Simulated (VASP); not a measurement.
## Ge7Sb: single-point calculation (part 1 of 2)

System: Ge7Sb (defect cell, 8 atoms in the cell).
Method: Kohn-Sham DFT of a periodic cell, PBEsol, VASP PAW PBE potentials, recommended, no spin polarisation (VASP 6.6.1).

The structure derives from an entry of the Crystallography Open Database. It belongs to a series of runs on one base structure; here: grid = ENCUT=300 dk=0.45 cell=2x2x1 ISMEAR=0 SIGMA=0.05 LREAL=Auto EDIFF=1e-06.

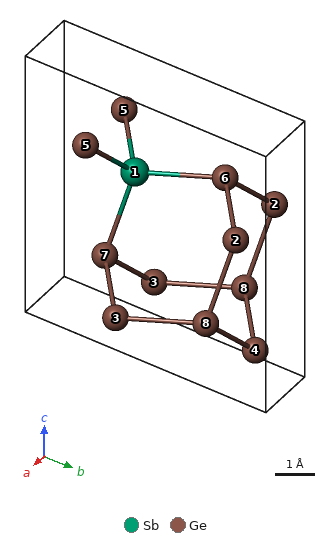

*The structure (ball-and-stick view of the reduced cell, seen slightly off an axis; atoms are numbered from 1 in the order of the input). An atom can appear more than once, as a periodic image.*

## INCAR
```
SYSTEM = Ge7Sb
ALGO     = Fast           ! electronic algorithm
EDIFF    = 1E-6           ! SCF threshold, eV
ENCUT    = 300            ! plane-wave cutoff, eV
GGA      = PS             ! functional
ISIF     = 2              ! what is computed and relaxed
ISMEAR   = 0              ! smearing method
LASPH    = .True.         ! aspherical terms in the spheres
LCHARG   = .False.        ! write CHGCAR
LREAL    = Auto         
LWAVE    = .False.        ! write WAVECAR
NBANDS   = 60             ! bands
NELM     = 120            ! most SCF steps
PREC     = Accurate       ! precision mode
SIGMA    = 0.05           ! smearing width, eV
```

## KPOINTS
```
k-points
0
Gamma
  5 5 5
  0 0 0
```

## POSCAR
```
Ge7Sb
1.0
    0.0000000000      5.6578200000      5.6578200000
    5.6578200000      0.0000000000      5.6578200000
    2.8289100000      2.8289100000      0.0000000000
Sb Ge
1 7
Direct
    0.3750000000      0.3750000000      0.7500000000
    0.3750000000      0.8750000000      0.7500000000
    0.8750000000      0.3750000000      0.7500000000
    0.8750000000      0.8750000000      0.7500000000
    0.2500000000      0.2500000000      0.5000000000
    0.2500000000      0.7500000000      0.5000000000
    0.7500000000      0.2500000000      0.5000000000
    0.7500000000      0.7500000000      0.5000000000
```

Hardware: 1 thread of Intel Xeon (Sapphire Rapids), 256 GiB of memory available, shared host.

Command:
```bash
cat potpaw_PBE.64/Sb/POTCAR potpaw_PBE.64/Ge_d/POTCAR > POTCAR
mpirun -np 1 vasp_std > vasp.out
```

## OSZICAR
```
N       E                     dE             d eps       ncg     rms          rms(c)
DAV:   1     0.101619118472E+04    0.10162E+04   -0.36534E+04  3696   0.328E+03
DAV:   2     0.147794708830E+03   -0.86840E+03   -0.85177E+03  3240   0.792E+02
DAV:   3    -0.255857851763E+02   -0.17338E+03   -0.17042E+03  3480   0.210E+02
DAV:   4    -0.378017385374E+02   -0.12216E+02   -0.12057E+02  3812   0.647E+01
DAV:   5    -0.380910656134E+02   -0.28933E+00   -0.28738E+00  3624   0.105E+01    0.748E+00
RMM:   6    -0.375684020273E+02    0.52266E+00   -0.36214E-01  3949   0.295E+00    0.435E+00
RMM:   7    -0.373707177309E+02    0.19768E+00   -0.43681E-01  4016   0.318E+00    0.547E-01
RMM:   8    -0.373710573568E+02   -0.33963E-03   -0.69282E-02  4957   0.110E+00    0.212E-01
RMM:   9    -0.373725013792E+02   -0.14440E-02   -0.13890E-02  4736   0.391E-01    0.209E-01
RMM:  10    -0.373728293859E+02   -0.32801E-03   -0.20252E-03  4196   0.186E-01    0.670E-02
RMM:  11    -0.373728494010E+02   -0.20015E-04   -0.79168E-04  5061   0.101E-01    0.792E-03
RMM:  12    -0.373728671519E+02   -0.17751E-04   -0.17851E-04  4318   0.404E-02    0.414E-03
RMM:  13    -0.373728702870E+02   -0.31352E-05   -0.34567E-05  3405   0.171E-02    0.291E-03
RMM:  14    -0.373728708550E+02   -0.56795E-06   -0.72989E-06  2869   0.848E-03
   1 F= -.37372871E+02 E0= -.37371522E+02  d E =-.269789E-02
```

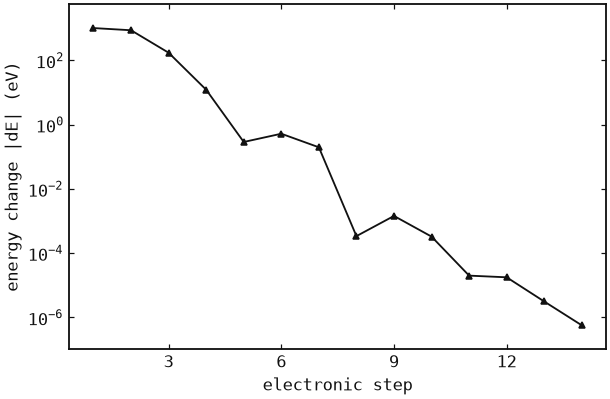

*Convergence of the self-consistent field: energy change |dE| against the electronic step.*

It takes 14 electronic steps.

## Parts of OUTCAR
```
SYSTEM = Ge7Sb
   EDIFF = 1E-6
   ENCUT = 300
   GGA = PS
   ISIF = 2
   ISMEAR = 0
   LASPH = .True.
   LREAL = Auto
   NELM = 120
   PREC = Accurate

 Found     27 irreducible k-points:

 Following reciprocal coordinates:
            Coordinates               Weight
  0.000000  0.000000  0.000000      1.000000
  0.200000  0.000000  0.000000      4.000000
  0.400000  0.000000  0.000000      4.000000
  0.200000  0.200000  0.000000      2.000000
  0.400000  0.200000  0.000000      4.000000
 -0.400000  0.200000  0.000000      4.000000
   k-points           NKPTS =     27   k-points in BZ     NKDIM =     27   number of bands    NBANDS=     60
   number of dos      NEDOS =    301   number of ions     NIONS =      8
   total plane-waves  NPLWV =  55296
   dimension x,y,z NGX =    48 NGY =   48 NGZ =   24
   dimension x,y,z NGXF=    96 NGYF=   96 NGZF=   48
   ions per type =               1   7
   NGX,Y,Z   is equivalent  to a cutoff of   9.97,  9.97,  9.97 a.u.
   NGXF,Y,Z  is equivalent  to a cutoff of  19.95, 19.95, 19.95 a.u.
 SYSTEM =  Ge7Sb
   PREC   = accura    normal or accurate (medium, high low for compatibility)
   ISTART =      0    job   : 0-new  1-cont  2-samecut
   ICHARG =      2    charge: 1-file 2-atom 10-const
   ISPIN  =      1    spin polarized calculation?
   LNONCOLLINEAR =      F non collinear calculations
   LSORBIT =      F    spin-orbit coupling
   LASPH  =      T    aspherical Exc in radial PAW
   ENCUT  =  300.0 eV  22.05 Ry    4.70 a.u.  11.30 11.30  5.65*2*pi/ulx,y,z
   NELM   =    120;   NELMIN=  2; NELMDL= -5     # of ELM steps
   EDIFF  = 0.1E-05   stopping-criterion for ELM
   LREAL  =      T    real-space projection
   EDIFFG = 0.1E-04   stopping-criterion for IOM
   NSW    =      0    number of steps for IOM
   IBRION =     -1    ionic relax: 0-MD 1-quasi-New 2-CG
   NFREE  =      0    steps in history (QN), initial steepest desc. (CG)
   ISIF   =      2    stress and relaxation
   ISYM   =      2    0-nonsym 1-usesym 2-fastsym
   POTIM  = 0.5000    time-step for ionic-motion
   TEBEG  =    0.0;   TEEND  =   0.0 temperature during run
   PSTRESS=    0.0 pullay stress
   NELECT =     103.0000    total number of electrons
   NUPDOWN=      -1.0000    fix difference up-down
   EMIN   =  10.00;   EMAX   =-10.00  energy-range for DOS
   EFERMI =   0.00;   METHOD = LEGACY
   ISMEAR =     0;   SIGMA  =   0.05  broadening in eV -4-tet -1-fermi 0-gaus
   EFERMI_NEDOS =   21; number of points for ismear=-14 and -15
   IALGO  =     68    algorithm
   IMIX   =      4    mixing-type and parameters
     AMIX     =   0.40;   BMIX     =  1.00
     AMIX_MAG =   1.60;   BMIX_MAG =  1.00
  volume/ion in A,a.u.               =      22.64       152.78
  Fermi-wavevector in a.u.,A,eV,Ry     =   1.356349  2.563128 25.030401  1.839683
  Thomas-Fermi vector in A             =   2.483360
   LORBIT       =      0    0 simple, 1 ext, 2 COOP (PROOUT), +10 PAW based schemes
   GGA     = PS    functional components
   LHFCALC =     F    Hartree Fock is set to
   AEXX    =    0.0000 exact exchange contribution
   IVDW    =     0    specifies the selected vdW correction
   LEPSILON=     F    determine dielectric tensor
   LRPA    =     F    only Hartree local field effects (RPA)
 non-spin polarized calculation
 RMM-DIIS sequential band-by-band and
 Gauss-broadening in eV      SIGMA  =   0.05
  energy-cutoff  :      300.00
  volume of cell :      181.11
 maximum number of plane-waves:      2162
 NGX is ok and might be reduce to    48
   NGX = 23   NGY = 23   NGZ = 11

 number of electron     102.9999724 magnetization

 Free energy of the ion-electron system (eV)
  ---------------------------------------------------
  ext. energy  EPLUGINS =         0.00000000
  ---------------------------------------------------
  free energy    TOTEN  =       -37.37287085 eV

  energy without entropy =      -37.37017297  energy(sigma->0) =      -37.37152191

 E-fermi :   6.2434     XC(G=0): -10.2335     alpha+bet :-11.0902

 val. band max:        6.2089326783   @ k =   0.2000   0.0000   0.4000
 cond. band min:       6.2542784577   @ k =   0.2000   0.2000   0.2000
 fundamental gap:      0.0453457794
 Fermi energy:         6.2433585815

 k-point     1 :       0.0000    0.0000    0.0000
  band No.  band energies     occupation
      1     -19.3693      2.00000
      2     -19.3552      2.00000
      3     -19.3348      2.00000
      4     -19.3019      2.00000
      5     -19.2851      2.00000
      6     -19.2166      2.00000
      7     -19.2143      2.00000
      8     -19.2046      2.00000
      9     -19.2043      2.00000
     10     -19.1883      2.00000
     11     -19.1785      2.00000
     12     -19.1426      2.00000
     13     -19.1341      2.00000
     14     -19.1340      2.00000
     15     -19.1332      2.00000
     16     -19.0599      2.00000
     17     -19.0427      2.00000
     18     -19.0301      2.00000
     19     -18.9900      2.00000
     20     -18.9590      2.00000
     21     -18.9490      2.00000
     22     -18.9471      2.00000
     23     -18.9377      2.00000
     24     -18.9350      2.00000
     25     -18.9309      2.00000
     26     -18.9068      2.00000
     27     -18.8946      2.00000
     28     -18.8862      2.00000
     29     -18.8652      2.00000
     30     -18.8412      2.00000
     31     -18.7875      2.00000
     32     -18.7850      2.00000
     33     -18.7752      2.00000
     34     -18.7706      2.00000
     35     -18.7248      2.00000
     36      -7.8682      2.00000
     37      -5.6768      2.00000
     38      -5.2128      2.00000
     39      -3.7423      2.00000
     40      -3.5193      2.00000
     41      -2.4063      2.00000
     42      -2.2559      2.00000
     43       1.9583      2.00000
     44       2.1566      2.00000
     45       3.7298      2.00000
     46       3.7390      2.00000
     47       3.9213      2.00000
     48       4.1341      2.00000
     49       5.3619      2.00000
     50       5.3921      2.00000
     51       5.4273      2.00000
     52       5.4638      2.00000
     53       5.4777      2.00000
     54       5.5736      2.00000
     55       6.0427      2.00000
     56       6.0743      2.00000
     57       7.7876      0.00000
     58       7.8756      0.00000
     59       7.8941      0.00000
     60       9.0744      0.00000

 k-point     2 :       0.2000    0.0000    0.0000
  band No.  band energies     occupation
      1     -19.3691      2.00000
      2     -19.3553      2.00000
      3     -19.3352      2.00000
      4     -19.3022      2.00000
      5     -19.2853      2.00000
      6     -19.2166      2.00000
      7     -19.2147      2.00000
      8     -19.2050      2.00000
      9     -19.2030      2.00000
     10     -19.1902      2.00000
     11     -19.1784      2.00000
     12     -19.1429      2.00000
     13     -19.1345      2.00000
     14     -19.1341      2.00000
     15     -19.1336      2.00000
     16     -19.0575      2.00000
     17     -19.0391      2.00000
     18     -19.0288      2.00000
     19     -18.9865      2.00000
     20     -18.9609      2.00000
     21     -18.9516      2.00000
     22     -18.9467      2.00000
     23     -18.9400      2.00000
     24     -18.9382      2.00000
     25     -18.9263      2.00000
     26     -18.9085      2.00000
     27     -18.8950      2.00000
     28     -18.8879      2.00000
     29     -18.8676      2.00000
     30     -18.8424      2.00000
     31     -18.7871      2.00000
     32     -18.7848      2.00000
     33     -18.7741      2.00000
     34     -18.7687      2.00000
     35     -18.7248      2.00000
     36      -7.7739      2.00000
     37      -5.9110      2.00000
     38      -5.2854      2.00000
     39      -4.2489      2.00000
     40      -2.9312      2.00000
     41      -2.2334      2.00000
     42      -1.6883      2.00000
     43       1.7862      2.00000
     44       2.0495      2.00000
     45       2.8388      2.00000
     46       3.6014      2.00000
     47       3.6154      2.00000
     48       3.9183      2.00000
     49       4.1089      2.00000
     50       5.1856      2.00000
     51       5.2323      2.00000
     52       5.5182      2.00000
     53       6.0361      2.00000
     54       6.4304      0.00000
     55       6.5861      0.00000
     56       6.8541      0.00000
     57       8.1049      0.00000
     58       8.1990      0.00000
     59       8.4308      0.00000
     60       8.9375      0.00000
```
